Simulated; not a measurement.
**CH6Si (singlet): correlated methods under varied settings at distance C1–H5 along a hydrogen transfer = 1.473 Å**

What do other methods and options give for CH6Si (singlet) at this geometry, and how long do they take?

Computed with an electronic-structure code, Gaussian basis. Level: the settings change from run to run.

8 further runs of the same task are left out: 6 that didn't finish, 2 set aside as unsound or not needed.

### Step 1. What is computed

The geometry derives from fragments relaxed apart (PBE0/def2-TZVP) and kept rigid, so it is no stationary point. A hydrogen atom is moved between rigid fragments.

8 atoms, charge 0, spin multiplicity 1.

Atoms are counted from 1 here; the program's logs count them from 0.

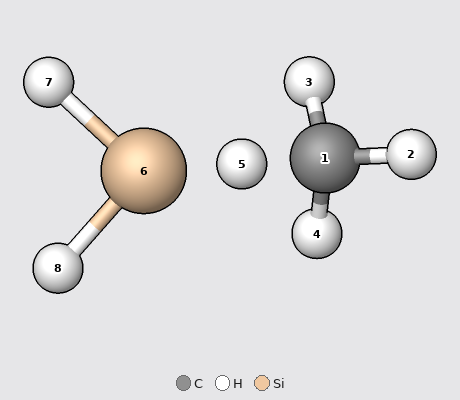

The structure; carbon grey, hydrogen white, silicon light orange; atoms are numbered from 1 in the order of the file.

### Step 2. CCSD(T) on UHF/STO-3G

in.yaml reads:

```yaml
crystal:
  periodic: [false, false, false]
  atoms:
    - {symbol: C, position_ang: [-2.123253, 0.038195, -0.000001]}
    - {symbol: H, position_ang: [-2.486458, 1.065495, -0.000001]}
    - {symbol: H, position_ang: [-2.486459, -0.475456, 0.889668]}
    - {symbol: H, position_ang: [-2.486458, -0.475456, -0.889669]}
    - {symbol: H, position_ang: [-0.650253, 0.038195, 0.000000]}
    - {symbol: Si, position_ang: [1.077747, 0.038195, 0.000000]}
    - {symbol: H, position_ang: [1.689927, -0.836090, 1.090013]}
    - {symbol: H, position_ang: [1.689928, -0.836089, -1.090012]}
basis:
  gaussian: {orbitals: STO-3G, fitting: {mean_field: def2-universal-jkfit}}
magnetization: {spin_polarized: true, initial_magnetization: 0}
correlation: {method: ccsd_t, electrons: all}
scf: {lower_state_search: off}
```

The run is started by

```
> dft run in.yaml --threads 1 --pin off --events-out ev --progress --plain --max-ram 2393MiB
```

Output:

```text
Functional definition: HF
  name "HF"
  cite "Fock, Z. Phys. 61, 126 (1930) doi:10.1007/BF01340294"
  parent pbe
  exchange = exact_x
  correlation = 0
these checks for a lower state are left out or cut short: stability, starts, cluster_reference, orbital_swaps, neighbouring_geometries, increment
311 factors; integrals over basis functions are off by at most 7.5e-3 eV
mean field evaluation 1: about -8878.6545 eV, gradient 6.9e0 eV
mean field evaluation 2: about -8879.1425 eV, gradient 1.7e0 eV
mean field evaluation 4: about -8879.1837 eV, gradient 1.7e-1 eV
mean field -8879.18435937 eV, -326.3040066797 hartree, gradient 8.7e-7 eV, S^2 0.000000; 0 other end points of the search recorded, 0 dependent functions left out
reference -8879.18435937 eV, -326.3040066797 hartree; 13, 13 occupied and 7, 7 virtual orbitals, 311 factors
second order -3.10666501 eV of doubles, -0.00000000 eV of singles
cycle   1  -3.87849268 eV  change   -7.7e-1 eV  update   8.6e-2
cycle   2  -4.38416381 eV  change   -5.1e-1 eV  update   4.4e-2
cycle   3  -4.44796891 eV  change   -6.4e-2 eV  update   1.7e-2
cycle   4  -4.46086882 eV  change   -1.3e-2 eV  update   8.8e-3
cycle   5  -4.46041878 eV  change    4.5e-4 eV  update   2.7e-3
cycle   6  -4.45930232 eV  change    1.1e-3 eV  update   8.2e-4
cycle   7  -4.45936300 eV  change   -6.1e-5 eV  update   3.1e-4
cycle   8  -4.45955913 eV  change   -2.0e-4 eV  update   1.4e-4
cycle   9  -4.45946704 eV  change    9.2e-5 eV  update   6.0e-5
cycle  10  -4.45946600 eV  change    1.0e-6 eV  update   1.8e-5
perturbative correction -0.04872223 eV, -0.0017905091 hartree
Total energy: -8883.69254761 eV, -326.4696795415 hartree
Checks for a lower state left out: stability, starts, cluster_reference, orbital_swaps, neighbouring_geometries, increment
```

Wall time 0.33 s (1 thread of Arm Neoverse V2, shared host).

From the report: ⟨S²⟩ of the determinant 0.000 (pure singlet: 0.00); correlation -4.5082 eV; T1 0.010; largest double amplitude 0.22.

### Step 3. CCSD on UHF/cc-pVDZ

Changes to in.yaml since step 2:

```diff
@@ -12,5 +12,4 @@
 basis:
-  gaussian: {orbitals: STO-3G, fitting: {mean_field: def2-universal-jkfit}}
+  gaussian: {orbitals: cc-pVDZ}
 magnetization: {spin_polarized: true, initial_magnetization: 0}
-correlation: {method: ccsd_t, electrons: all}
-scf: {lower_state_search: off}
+correlation: {method: ccsd, electrons: outside_noble_gas, diis_vectors: 12}
```

The command is unchanged.

Output, shortened:

```text
Functional definition: HF
  name "HF"
  cite "Fock, Z. Phys. 61, 126 (1930) doi:10.1007/BF01340294"
  parent pbe
[...]
577 factors; integrals over basis functions are off by at most 1.2e-3 eV
[...]
mean field -8984.05924201 eV, -330.1580875299 hartree, gradient 3.0e-6 eV, S^2 0.726732; 7 other end points of the search recorded, 0 dependent functions left out
determinant -8984.05924201 eV, -330.1580875299 hartree, with singles and doubles -8992.20523122 eV, -330.4574471116 hartree
determinant -8982.18507117 eV, -330.0892130219 hartree, with singles and doubles -8990.80713082 eV, -330.4060678698 hartree
determinant -8983.63582682 eV, -330.1425273084 hartree, with singles and doubles -8992.33155273 eV, -330.4620893415 hartree
6 core orbitals not correlated: weight in the atoms' cores, before any rotation towards them, 1.000 or more for the frozen orbitals, at most 0.000 for the correlated occupied ones
reference -8984.05924201 eV, -330.1580875299 hartree; 7, 7 occupied and 49, 49 virtual orbitals, 577 factors
second order -6.66322602 eV of doubles, -0.00000000 eV of singles
cycle   1  -8.14975338 eV  change   -3.8e-3 eV  update   1.0e-2
[...]
cycle  11  -8.20148059 eV  change   -2.9e-6 eV  update   7.2e-6
Total energy: -8992.26072260 eV, -330.4594863824 hartree
```

It took 7.5 s on 1 thread of Arm Neoverse V2, shared host.

From the report: ⟨S²⟩ of the determinant 0.727 (pure singlet: 0.00); correlation -8.2015 eV; T1 0.062; largest double amplitude 0.12. The determinant is far from a pure spin state, so its energy mixes those of several spin states (harmless only where they are near-degenerate, as at dissociation).

### Step 4. CASSCF(8,5)/6-31G

Changes to in.yaml since step 3:

```diff
@@ -12,4 +12,3 @@
 basis:
-  gaussian: {orbitals: cc-pVDZ}
-magnetization: {spin_polarized: true, initial_magnetization: 0}
-correlation: {method: ccsd, electrons: outside_noble_gas, diis_vectors: 12}
+  gaussian: {orbitals: 6-31G}
+correlation: {active_space: {window: {electrons: 8, orbitals: 5}, states: [{multiplicity: 1, weights: [1, 1]}]}}
```

Same command.

Output:

```text
Functional definition: HF
  name "HF"
  cite "Fock, Z. Phys. 61, 126 (1930) doi:10.1007/BF01340294"
  parent pbe
  exchange = exact_x
  correlation = 0
789 factors; integrals over basis functions are off by at most 8.0e-8 eV
mean field evaluation 1: about -8980.6968 eV, gradient 1.6e1 eV
mean field evaluation 2: about -8980.6938 eV, gradient 1.6e1 eV
mean field evaluation 4: about -8981.7178 eV, gradient 1.9e0 eV
mean field evaluation 8: about -8981.7622 eV, gradient 2.6e-4 eV
mean field -8981.76190388 eV, -330.0736619108 hartree, gradient 2.6e-6 eV, S^2 0.000000; 0 other end points of the search recorded, 0 dependent functions left out
reference -8981.76190388 eV, -330.0736619108 hartree; 13, 13 occupied and 21, 21 virtual orbitals, 789 factors
state -8982.26383850 eV, -330.0921076677 hartree
state -8979.31292584 eV, -329.9836636276 hartree
Total energy: -8980.78838217 eV, -330.0378856476 hartree
```

It took 1.4 s on 1 thread of Arm Neoverse V2, shared host.

From the report: 25 determinants; active occupations (of the averaged states) 2.00, 2.00, 1.97, 1.49, 0.54.

### Step 5. CCSD/cc-pVDZ

Changes to in.yaml since step 4:

```diff
@@ -12,3 +12,7 @@
 basis:
-  gaussian: {orbitals: 6-31G}
-correlation: {active_space: {window: {electrons: 8, orbitals: 5}, states: [{multiplicity: 1, weights: [1, 1]}]}}
+  gaussian: {orbitals: cc-pVDZ}
+magnetization: {spin_polarized: false}
+hamiltonian: {xc: {name: B3LYP}}
+correlation: {method: ccsd, electrons: outside_noble_gas}
+accuracy: high
+output: {forces: true}
```

Launched as before.

Output, shortened:

```text
Functional definition: B3LYP
  name "B3LYP"
  cite "Stephens, Devlin, Chabalowski & Frisch, J. Phys. Chem. 98, 11623 (1994) doi:10.1021/j100096a001"
  cite "Becke, Phys. Rev. A 38, 3098 (1988) doi:10.1103/PhysRevA.38.3098"
  cite "Lee, Yang & Parr, Phys. Rev. B 37, 785 (1988) doi:10.1103/PhysRevB.37.785"
  cite "Vosko, Wilk & Nusair, Can. J. Phys. 58, 1200 (1980) doi:10.1139/p80-159"
[...]
1432 factors; integrals over basis functions are off by at most 3.7e-9 eV
[...]
mean field -9009.71340042 eV, -331.1008604625 hartree, gradient 5.2e-8 eV, S^2 0.000000; 1 other end points of the search recorded, 0 dependent functions left out
6 core orbitals not correlated: weight in the atoms' cores, before any rotation towards them, 1.000 or more for the frozen orbitals, at most 0.000 for the correlated occupied ones
[...]
cycle   1  -8.57809381 eV  change   -6.4e-1 eV  update   8.7e-2
[...]
cycle  25  -8.99812087 eV  change   3.4e-10 eV  update  8.2e-10
[...]
Total energy: -8992.24400683 eV, -330.4588720891 hartree
Atom 0 at    -2.123253     0.038195    -0.000001 Å, force     2.136076    -0.533488     0.000000 eV/Å
Atom 1 at    -2.486458     1.065495    -0.000001 Å, force     0.450823     0.629263     0.000000 eV/Å
Atom 2 at    -2.486459    -0.475456     0.889668 Å, force     0.186732    -0.295217     0.484161 eV/Å
Atom 3 at    -2.486458    -0.475456    -0.889669 Å, force     0.186732    -0.295217    -0.484161 eV/Å
Atom 4 at    -0.650253     0.038195     0.000000 Å, force    -3.883505     0.322835    -0.000000 eV/Å
Atom 5 at     1.077747     0.038195     0.000000 Å, force     1.617039     0.389864     0.000000 eV/Å
Atom 6 at     1.689927    -0.836090     1.090013 Å, force    -0.346948    -0.109020     0.173313 eV/Å
Atom 7 at     1.689928    -0.836089    -1.090012 Å, force    -0.346948    -0.109020    -0.173313 eV/Å
Dipole moment:    -0.283508    -0.002152     0.000000 e Å
```

Run time: 21 s. Hardware: 1 thread of Arm Neoverse V2, shared host; peak memory 0.32 GiB.

From the report: correlation -8.9981 eV; T1 0.011; largest double amplitude 0.15. The orbitals are Kohn-Sham ones, so correlation energy and T1 don't compare with those on Hartree-Fock orbitals.

### Step 6. The runs in one table

```tsv
level	correlated	functions	energy (eV)	time
CCSD(T) on UHF/STO-3G	all	20	-8883.6925	0.33 s
CCSD on UHF/cc-pVDZ	outside noble gas	62	-8992.2607	7.5 s
CASSCF(8,5)/6-31G (mean of several states)		34	-8980.7884	1.4 s
CCSD/cc-pVDZ (on B3LYP orbitals)	outside noble gas	62	-8992.2440	21 s
```

### Step 7. Results

| quantity | value |
| --- | --- |
| runs | 4 |
| quickest | CCSD(T) on UHF/STO-3G, 0.33 s |
| slowest | CCSD/cc-pVDZ (on B3LYP orbitals), 21 s |

Total energies in different bases, with other cores or another treatment of relativity can't be set against each other. CCSD/cc-pVDZ (on B3LYP orbitals) took 62 times as long as CCSD(T) on UHF/STO-3G; the jobs differ in more than the method.
